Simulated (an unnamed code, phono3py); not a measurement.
# CsBr (Pm-3m): lattice thermal conductivity

Wanted: κ(T), lifetimes and mean free paths for CsBr.

Method: DFT LDA, scalar-relativistic, plane waves, PAW, in the unnamed code.

The database entry behind the starting cell differs from later determinations by our own check (0.1 to 0.3 % short, probably kX units), so it need not match the best structure at ambient conditions.

### 1. The structure

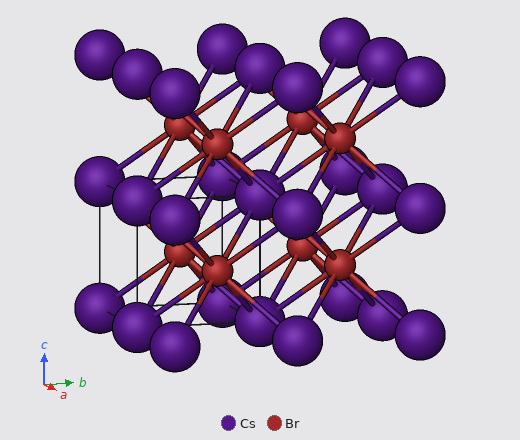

The starting structure, seen slightly off an axis (caesium purple, bromine red). 2×2×2 cells are drawn. Some periodic images of atoms are drawn too.

### 2. A first coarse run

A cheap single point shows whether the cell is a metal or an insulator and how far it is from rest; that sets the k-mesh and the occupations of what follows.

Contents of input.yaml:

```yaml
crystal:
  lattice:
    - [4.286, 0.0, 0.0]
    - [0.0, 4.286, 0.0]
    - [0.0, 0.0, 4.286]
  atoms:
    - { symbol: Cs, position: [0.0, 0.0, 0.0] }
    - { symbol: Br, position: [0.5, 0.5, 0.5] }
kpoints:
  mp_grid: { grid: [4, 4, 4] }
hamiltonian:
  xc: lda
scf:
  occupations: { method: gaussian, width: 0.1 }
output:
  forces: true
  stress: true
  eigenvalues: true
```

The run is started by

```bash
dft run input.yaml --threads 8 --pin off --max-ram 16384MiB --backend cpu --events-out ev --progress --plain --runs-dir out
```

Numbers of over 12 decimals in the logs are rounded to 6 here.

Log:

```text
Engine: dft, x86_64-unknown-linux-gnu
Pseudopotentials: kind: paw
Pseudopotential: Cs, paw, valence charge 9, recommended cutoff 420 eV (normal), Cs.paw
Pseudopotential: Br, paw, valence charge 7, recommended cutoff 420 eV (normal), Br.paw
Functional definition: SPW92
  exchange = slater_x
  correlation = pw_c
Crystal: 2 atoms, lattice volume = 78.733 Å³
Basis set: ecut = 420 eV, 1551 PW (Γ)
Bands: 12, of which v1, the nominal top of the filled ones, is band 8 counted from 1 (7 counted from 0)
Symmetry: 48 space group operations
Space group: Pm-3m (ITA 221), of the structure as read, at distance tolerance 4.3e-5 Å
k-points: 10 of 64
Non-local potential: Cs, projectors of the file, l = 0: 3, l = 1: 2, l = 2: 2, l = 3: 2
Non-local potential: Br, projectors of the file, l = 0: 2, l = 1: 2, l = 2: 2
PAW form: soft (Blöchl's): semilocal exchange-correlation on the pseudo side does not see the compensation charge
PAW frozen core: Cs, regenerated for the run's functional, and the local potential with it (the file was generated under x = pbe(κ = 0.804, μ = 0.219515), c = pbe(β = 0.066725))
PAW frozen core: Br, regenerated for the run's functional, and the local potential with it (the file was generated under x = pbe(κ = 0.804, μ = 0.219515), c = pbe(β = 0.066725))
PAW one-centre angular grid: Cs, 194 points (default); XC on 64 Gauss nodes
PAW one-centre angular grid: Br, 110 points (default); XC on 64 Gauss nodes
Initial density: superposition of atomic densities (neutral atoms: chi_scale 0, normalization atom), corrected by the library's trained network
Initial wavefunctions: pseudopotential atomic-orbital guess
Functional: x = slater, c = lda
SCF iter   1: F=—  HF=-8202.338440 eV  |F-HF|=—  |Δ(HF+E_count)|=         —  Δρ=3.73e-3  dr2=8.19e-3  ethr=1.77e-3  ⟨swp⟩=7.0  Hψ=800  notcnv=0
preconditioner: auto → Resta (q_TF=auto, 2.092 Å⁻¹)  ε∞=2.8  [insulator: Δε(μ)=4.088 eV  Ē_g=11.523 eV  σ=0.100 eV  W_gap=1.00  n_scr=18 (ndim 8)  ℏωp=15.7 eV  f_vac=0.000  D(μ)=0.00/eV (n_scr^D=0)  ε∞_Penn≈2.8]
SCF iter   2: F=—  HF=-8202.336870 eV  |F-HF|=—  |Δ(HF+E_count)|=   1.57e-3  Δρ=2.10e-3  dr2=2.75e-3  ethr=5.12e-5  ⟨swp⟩=2.2  Hψ=246  notcnv=0
SCF iter   3: F=—  HF=-8202.336479 eV  |F-HF|=—  |Δ(HF+E_count)|=   3.92e-4  Δρ=2.07e-4  dr2=3.29e-5  ethr=1.72e-5  ⟨swp⟩=2.1  Hψ=155  notcnv=0
SCF iter   4: F=—  HF=-8202.336489 eV  |F-HF|=—  |Δ(HF+E_count)|=   1.06e-5  Δρ=5.64e-5  dr2=4.68e-6  ethr=2.06e-7  ⟨swp⟩=2.0  Hψ=191  notcnv=0
SCF iter   5: F=—  HF=-8202.336489 eV  |F-HF|=—  |Δ(HF+E_count)|=   4.45e-7  Δρ=1.56e-5  dr2=2.08e-7  ethr=2.92e-8  ⟨swp⟩=2.2  Hψ=171  notcnv=0
SCF iter   6: F=-8202.336489 eV  HF=-8202.336489 eV  |F-HF|=6.71e-10  |Δ(HF+E_count)|=   1.26e-7  Δρ=1.81e-6  dr2=3.04e-9  ethr=6.25e-10  ⟨swp⟩=6.7  Hψ=681  notcnv=0
SCF 1 converged in 6 iterations: F = -8202.336489 eV  dr2 = 3.04e-9
  greatest PAW one-centre occupation: 0.928 electrons in one spin orbital (limit 2), on the Cs atom at site 0 (counted from 0), in its partial waves of l = 0
SCF converged after 6 iterations
Free energy (F): -8202.336489 eV
Harris-Foulkes:  -8202.336489 eV  (|F-HF|=6.71e-10)
Internal energy: -8202.336489 eV  (E = F + TS)
E sigma→0 (E₀):  -8202.336489 eV
Fermi energy:    4.871897 eV
--- Per-component energies (eV) ---
  E_band       = -61.713598
  E_kinetic    = 276.938512
  E_local      = -417.316484  (includes V_loc(G=0)·N_el)
  E_nonlocal   = 104.215593
  E_hartree    = 121.208579
  E_xc         = -434.952474
  E_vxc        = -232.673854  (∫ρ·V_xc dr)
  E_paw        = -7063.559764  (= ΣΔE_a)
  E_vpaw       = -35.293601  (= ΣTr[D̂ρ^β])
  E_aug_tail   = -0.000001  (compensation charges beyond the density's cutoff)
  E_ewald      = -789.347517
  E_core_change = 0.477068  (= ΣΔE_core)
  E_smearing   = -0.000000  (= −TS)
  E_closure    = 0.000000  (closes the sum)
  Σ components = -8202.336489   (vs F -8202.336489, Δ=0.00e0)
--- Forces (eV/Å), atoms counted from 1 ---
  atom   1  Cs     0.00000000    -0.00000000     0.00000000
  atom   2  Br    -0.00000000    -0.00000000     0.00000000
  max |Σ_I F_I| component: 6.57e-31 eV/Å
--- Stress (GPa, compression-positive) ---
       -1.668039       0.000000       0.000000
       -0.000000      -1.668039       0.000000
        0.000000       0.000000      -1.668039
  P = ⅓ Tr σ = -1.6680 GPa (-16.680 kbar)
--- Band table (eV; the first three rows and the last of 10) ---
  k-point 0: bands = [... 4 lower, -3.4972, 2.8043, 2.8043, 2.8043, 6.9366, 7.4959, 7.4959, 11.8828]
  k-point 1: bands = [... 4 lower, -3.4415, 2.0020, 2.6976, 2.6976, 7.8837, 8.2876, 8.7655, 11.5860]
  k-point 2: bands = [... 4 lower, -3.3838, 1.4099, 2.5856, 2.5856, 8.5234, 9.8734, 10.2765, 10.7195]
  k-point 9: bands = [... 4 lower, -3.9234, 1.5801, 1.5801, 1.5801, 11.0010, 11.0010, 11.0010, 11.6941]
```

The job ended after 0.74 s (8 threads of Intel Xeon at 2.70GHz, shared host; peak memory 0.37 GiB; 2 s of CPU time).

A gap read on the k-mesh alone can miss the band edges.

Numbers from this step:

```yaml
pressure: -1.668 GPa
gap_on_the_k_mesh: 4.132 eV
volume_per_atom: 39.37 Å³
```

The start is under -1.7 GPa at this level and looks like an insulator or semiconductor on this mesh.

### 3. Finding the static equilibrium

The vibrations must be taken about the equilibrium of this functional, not about the starting cell, so the structure is relaxed.

input.yaml, the sections that differ from step 2:

```yaml
kpoints:
  mp_grid: { grid: [6, 6, 6] }
scf:
  occupations: { method: gaussian, width: 0.02 }
output:
  forces: true
  stress: true
  eigenvalues: true
  write_density: true
  write_potential: true
  elf: true
  volumetric_format: npy
relax:
  adjacent_minimum: "off"
  f_tol: 0.005
  max_steps: 80
  cell: { stress_tol: 0.05 }
# crystal, hamiltonian: as in step 2
```

Log:

```text
[...]
Crystal: 2 atoms, lattice volume = 78.733 Å³
Basis set: ecut = 420 eV, 1551 PW (Γ)
Bands: 12, of which v1, the nominal top of the filled ones, is band 8 counted from 1 (7 counted from 0)
Symmetry: 48 space group operations
[...]
k-points: 20 of 216
[...]
SCF iter   1: F=—  HF=-8202.339620 eV  |F-HF|=—  |Δ(HF+E_count)|=         —  Δρ=3.78e-3  dr2=8.90e-3  ethr=1.77e-3  ⟨swp⟩=8.0  Hψ=1725  notcnv=0
[...]
SCF iter   6: F=-8202.337926 eV  HF=-8202.337926 eV  |F-HF|=9.62e-10  |Δ(HF+E_count)|=   5.19e-8  Δρ=1.29e-6  dr2=1.26e-9  ethr=3.53e-10  ⟨swp⟩=6.3  Hψ=1511  notcnv=0
SCF 1 converged in 6 iterations: F = -8202.337926 eV  dr2 = 1.26e-9
[...]
relax step   1: F+E_penalty+E_count = -8202.33792641 eV  Δ(F+E_penalty+E_count) = +0.000e0 eV  max|allowed force component| = 4.478e-30 eV/Å  Δτ_max = 0.0000 Å  P = -1.677 GPa  Ω = 78.733 Å³  (6 SCF iters, dr2 threshold 1.00e-7 eV, accepted)
Crystal: 2 atoms, lattice volume = 75.284 Å³
Basis set: ecut = 420 eV, 1419 PW (Γ)
[...]
iter 1 solved again at ethr=6.22e-6 eV; its pass at ethr=3.10e-3 eV (dr2=9.95e-4 eV) is discarded
[...]
SCF iter   5: F=-8202.368131 eV  HF=-8202.368131 eV  |F-HF|=1.39e-9  |Δ(HF+E_count)|=   7.52e-8  Δρ=2.62e-6  dr2=6.49e-9  ethr=8.52e-10  ⟨swp⟩=6.8  Hψ=1485  notcnv=0
SCF 2 converged in 5 iterations: F = -8202.368131 eV  dr2 = 6.49e-9
relax step   2: F+E_penalty+E_count = -8202.36813083 eV  Δ(F+E_penalty+E_count) = -3.020e-2 eV  max|allowed force component| = 1.722e-29 eV/Å  Δτ_max = 0.0000 Å  P = -1.076 GPa  Ω = 75.284 Å³  energy of the carried Pulay correction = +2.390e-4 eV  (5 SCF iters, dr2 threshold 2.00e-7 eV, accepted)
Crystal: 2 atoms, lattice volume = 69.812 Å³
Basis set: ecut = 420 eV, 1357 PW (Γ)
[...]
SCF iter   5: F=-8202.382852 eV  HF=-8202.382852 eV  |F-HF|=4.79e-8  |Δ(HF+E_count)|=   1.48e-6  Δρ=1.58e-5  dr2=1.37e-7  ethr=1.25e-9  ⟨swp⟩=8.6  Hψ=1979  notcnv=0
SCF 3 converged in 5 iterations: F = -8202.382852 eV  dr2 = 1.37e-7
relax step   3: F+E_penalty+E_count = -8202.38285223 eV  Δ(F+E_penalty+E_count) = -1.472e-2 eV  max|allowed force component| = 1.972e-31 eV/Å  Δτ_max = 0.0000 Å  P = +0.352 GPa  Ω = 69.812 Å³  energy of the carried Pulay correction = +6.412e-4 eV  (5 SCF iters, dr2 threshold 2.00e-7 eV, accepted)
[...]
relax step   4: F+E_penalty+E_count = -8202.38398340 eV  Δ(F+E_penalty+E_count) = -1.131e-3 eV  max|allowed force component| = 6.245e-31 eV/Å  Δτ_max = 0.0000 Å  P = +0.009 GPa  Ω = 70.908 Å³  energy of the carried Pulay correction = +5.583e-4 eV  (4 SCF iters, dr2 threshold 2.00e-7 eV, accepted)
[...]
SCF iter   1: F=—  HF=-8202.383396 eV  |F-HF|=—  |Δ(HF+E_count)|=         —  Δρ=7.11e-5  dr2=4.95e-7  ethr=1.17e-6  ⟨swp⟩=3.0  Hψ=2406  notcnv=0
eigensolver tolerance schedule: the retry pair's looser diagonalisation over-reported the residual by 376.71 of it (diagonalisation noise at 0.17 of the residual, at the tolerance the schedule requests for it); recorded, not acted on — ethr = c·dr2/N_el stays at c = 1.0e-1
[...]
SCF iter   2: F=—  HF=-8202.383395 eV  |F-HF|=—  |Δ(HF+E_count)|=   5.71e-7  Δρ=3.61e-5  dr2=1.26e-7  ethr=3.09e-9  ⟨swp⟩=2.9  Hψ=449  notcnv=0
[...]
SCF iter   5: F=-8202.383395 eV  HF=-8202.383395 eV  |F-HF|=0.00e0  |Δ(HF+E_count)|=  9.09e-12  Δρ=1.61e-7  dr2=4.81e-12  ethr=1.00e-12  ⟨swp⟩=6.3  Hψ=1183  notcnv=0
SCF 5 converged in 5 iterations: F = -8202.383395 eV  dr2 = 4.81e-12
relax step   5: F+E_penalty+E_count = -8202.38339512 eV  Δ(F+E_penalty+E_count) = +5.883e-4 eV  max|allowed force component| = 1.381e-30 eV/Å  Δτ_max = 0.0000 Å  P = +0.010 GPa  Ω = 70.908 Å³  stress off target by 9.64e-3 GPa  SCF on the basis re-selected at this cell (its energy is not comparable with the rows above)  (5 SCF iters)
basis re-selected at this cell: Δ(F+E_penalty+E_count) = +5.883e-4 eV, ΔP = +0.001 GPa vs the last step (what re-selecting the basis moved, of the pressure what is left beyond the Pulay correction that the steps carried, after the strain that the cell walked since its last selection, with what the two solves' SCF thresholds leave and, on support functions, any second-order correction that the steps lacked; it is no m [...]
SCF converged after 5 iterations
Free energy (F): -8202.383395 eV
[...]
Internal energy: -8202.383395 eV  (E = F + TS)
E sigma→0 (E₀):  -8202.383395 eV
Fermi energy:    6.040452 eV
[...]
--- Stress (GPa, compression-positive) ---
        0.009641       0.000000       0.000000
        0.000000       0.009641      -0.000000
        0.000000      -0.000000       0.009641
  P = ⅓ Tr σ = 0.0096 GPa (0.096 kbar)
--- Band table (eV; the first three rows and the last of 20) ---
  k-point 0: bands = [... 4 lower, -2.3957, 3.7767, 3.7767, 3.7767, 8.3042, 8.3042, 8.3298, 13.1566]
  k-point 1: bands = [... 4 lower, -2.3551, 3.2495, 3.6975, 3.6975, 8.4997, 9.0165, 9.1036, 12.9521]
  k-point 2: bands = [... 4 lower, -2.2707, 2.4491, 3.5326, 3.5326, 9.0302, 10.5353, 10.7344, 12.4696]
  k-point 19: bands = [... 4 lower, -2.9384, 2.2412, 2.2412, 2.2412, 12.4745, 12.4745, 12.4745, 13.1983]
--- Relaxed structure (4 steps of the walk, 4 accepted, 1 SCFs on fresh bases) ---
  F+E_penalty+E_count = -8202.38339512 eV   max|allowed force component| = 1.381e-30 eV/Å   (the final SCF, on the basis selected at the relaxed cell)
  cell:  # Å, volume = 70.9076 Å³
    - [4.139020, 0, 0]
    - [0, 4.139020, 0]
    - [0, 0, 4.139020]
  atoms:
    - { symbol: Cs, position: [0, 0, 0] }
    - { symbol: Br, position: [0.5, 0.5, 0.5] }
```

The job ended after 3.4 s (8 threads; peak memory 0.42 GiB).

Step by step:

| step | energy less that of the first step (eV) | largest force component (eV/Å) | pressure (GPa) | volume (Å³) |
| --- | --- | --- | --- | --- |
| 1 | 0.0000 | 0.0000 | -1.68 | 78.73 |
| 2 | -0.0302 | 0.0000 | -1.08 | 75.28 |
| 3 | -0.0449 | 0.0000 | 0.35 | 69.81 |
| 4 | -0.0461 | 0.0000 | 0.01 | 70.91 |
| 5* | -0.0455 | 0.0000 | 0.01 | 70.91 |

Relaxation steps marked * repeat the geometry before them on a plane-wave basis chosen anew for their cell, so energy and pressure can jump there.

Forces are held to the 48 operations that the run works with; a distortion that breaks them can't arise in this run.

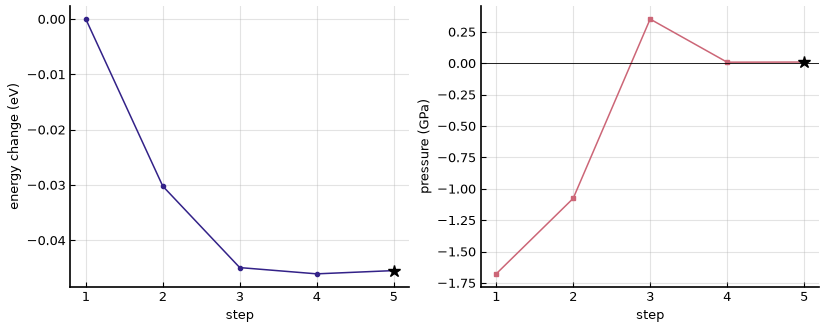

Energy and pressure along the relaxation. Stars mark steps on a basis chosen anew.

| conventional cell, symmetrised | before | after | change |
| --- | --- | --- | --- |
| a (Å) | 4.286 | 4.139 | -3.4 % |
| b (Å) | 4.286 | 4.139 | -3.4 % |
| c (Å) | 4.286 | 4.139 | -3.4 % |
| volume (Å³/atom) | 39.37 | 35.45 | -9.9 % |

Final coordinates:

```cif
data_structure
_symmetry_space_group_name_H-M 'P 1'
_symmetry_Int_Tables_number 1
_cell_length_a 4.1390
_cell_length_b 4.1390
_cell_length_c 4.1390
_cell_angle_alpha 90.000
_cell_angle_beta 90.000
_cell_angle_gamma 90.000
_cell_volume 70.91
loop_
_atom_site_label
_atom_site_type_symbol
_atom_site_fract_x
_atom_site_fract_y
_atom_site_fract_z
_atom_site_occupancy
Cs1 Cs 0.00000 0.00000 0.00000 1
Br2 Br 0.50000 0.50000 0.50000 1
```

This step gave:

* pressure: 0.009641 GPa
* gap on the k-mesh: 4.528 eV
* volume per atom: 35.45 Å³

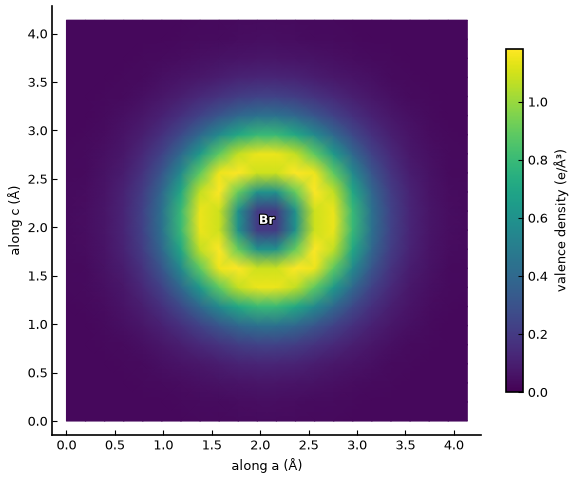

Valence density in the ac plane at fractional y = 0.500, with atoms of Br within 0.2 Å of it. It is the smooth field of the valence electrons, not physical close to the nuclei.

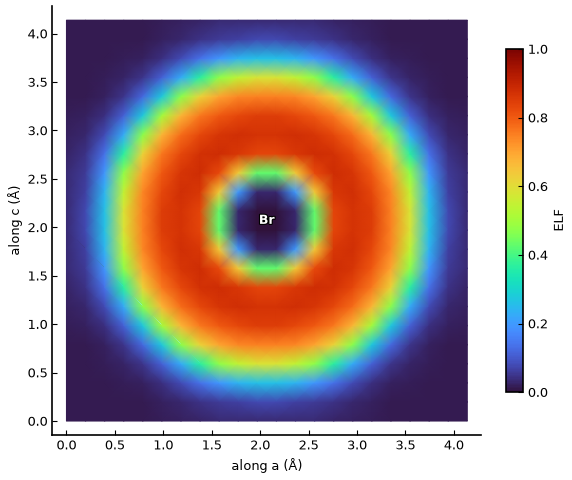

ELF in the ac plane at fractional y = 0.500, with atoms of Br within 0.2 Å of it. It is the smooth field of the valence electrons, not physical close to the nuclei.

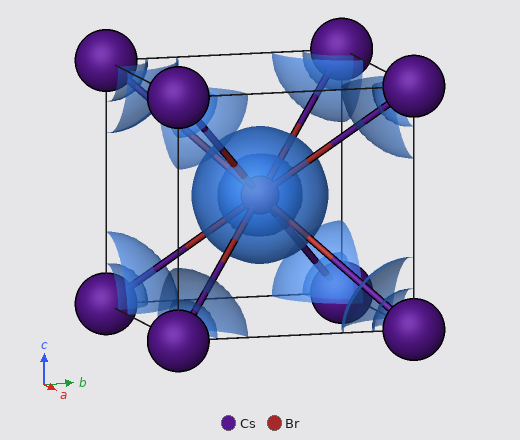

Surface of ELF = 0.82.

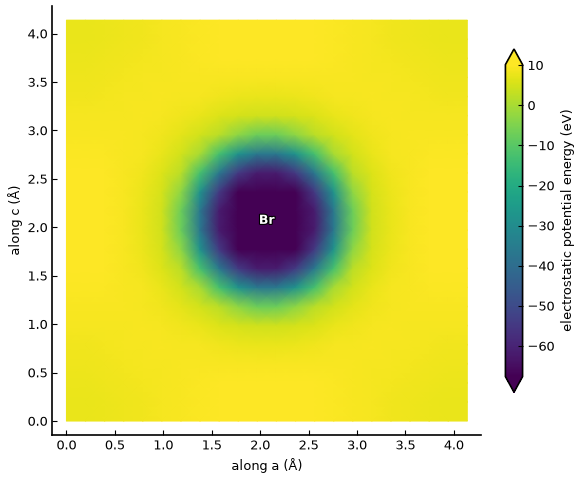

Electrostatic potential energy in the ac plane at fractional y = 0.500, with atoms of Br within 0.2 Å of it. With pseudopotentials it is smooth inside the atoms' cores, unlike the true potential.

The relaxation ends with a pressure of 0.01 GPa.

### 4. A second relaxation

The relaxation is run once more from where the first one ended, as the script does after a large change of volume or of the gap, with mesh and occupations reviewed.

input.yaml, the sections that differ from step 3:

```yaml
crystal:
  lattice:
    - [4.1390197699, 0.0, 0.0]
    - [0.0, 4.1390197699, 0.0]
    - [0.0, 0.0, 4.1390197699]
  atoms:
    - { symbol: Cs, position: [0.0, 0.0, 0.0] }
    - { symbol: Br, position: [0.5, 0.5, 0.5] }
output:
  forces: true
  stress: true
  eigenvalues: true
# kpoints, hamiltonian, scf, relax: as in step 3
```

Log:

```text
[...]
Crystal: 2 atoms, lattice volume = 70.908 Å³
Basis set: ecut = 420 eV, 1357 PW (Γ)
Bands: 12, of which v1, the nominal top of the filled ones, is band 8 counted from 1 (7 counted from 0)
Symmetry: 48 space group operations
[...]
k-points: 20 of 216
[...]
k-point 19: bands = [... 4 lower, -2.9384, 2.2412, 2.2412, 2.2412, 12.4745, 12.4745, 12.4745, 13.1983]
--- Relaxed structure (1 steps of the walk, 1 accepted, 1 SCFs on fresh bases) ---
[...]
cell:  # Å, volume = 70.9076 Å³
    - [4.1390197699, 0.0, 0.0]
    - [0.0, 4.1390197699, 0.0]
    - [0.0, 0.0, 4.1390197699]
  atoms:
    - { symbol: Cs, position: [0.0, 0.0, 0.0] }
    - { symbol: Br, position: [0.5, 0.5, 0.5] }
[key lines of the parts left out:]
SCF converged after 5 iterations
Free energy (F): -8202.383395 eV
Fermi energy:    6.040452 eV
P = ⅓ Tr σ = 0.0096 GPa (0.096 kbar)
```

The job ended after 1.5 s (8 threads; peak memory 0.4 GiB; 5.5 s of CPU time).

Little changed from the start: no atom moved by 0.005 Å and no cell edge by 0.1 %.

### 5. Tight relaxation

The relaxation is repeated with tighter thresholds on force and stress, since phonons are sensitive to what is left; a change of mesh or smearing in the input moves the cell too.

input.yaml, the sections that differ from step 4:

```yaml
scf:
  occupations: { method: fixed }
relax:
  adjacent_minimum: "off"
  f_tol: 0.001
  max_steps: 60
  cell: { stress_tol: 0.01 }
# crystal, kpoints, hamiltonian, output: as in step 4
```

Log:

```text
[...]
Crystal: 2 atoms, lattice volume = 70.908 Å³
Basis set: ecut = 420 eV, 1357 PW (Γ)
Bands: 12, of which v1, the nominal top of the filled ones, is band 8 counted from 1 (7 counted from 0)
Symmetry: 48 space group operations
[...]
k-points: 20 of 216
[...]
k-point 19: bands = [... 4 lower, -2.9384, 2.2412, 2.2412, 2.2412, 12.4745, 12.4745, 12.4745, 13.1983]
--- Relaxed structure (1 steps of the walk, 1 accepted, 1 SCFs on fresh bases) ---
[...]
cell:  # Å, volume = 70.9076 Å³
    - [4.1390197699, 0.0, 0.0]
    - [0.0, 4.1390197699, 0.0]
    - [0.0, 0.0, 4.1390197699]
  atoms:
    - { symbol: Cs, position: [0.0, 0.0, 0.0] }
    - { symbol: Br, position: [0.5, 0.5, 0.5] }
[key lines of the parts left out:]
SCF converged after 6 iterations
Free energy (F): -8202.383395 eV
Fermi energy:    3.776669 eV
P = ⅓ Tr σ = 0.0096 GPa (0.096 kbar)
```

Elapsed: 1.6 s, on 8 threads; peak memory 0.39 GiB.

Little changed from the start: no atom moved by 0.005 Å and no cell edge by 0.1 %.

The residual pressure is 0.0096 GPa, small enough for phonons.

(Part 1 of 4 ends here.)

[Logs are printed without paths, hosts, clocks, repeated set-up lines and the standing remarks that a program may print on its own settings, such as how far it seeks lower states.]

[Hosts, paths, dates, database ids (printed as entryN), source tags and the programs' standing remarks are cut or masked in the printed files.]

[A step with changed settings may run another functional than the one named; its input shows which.]
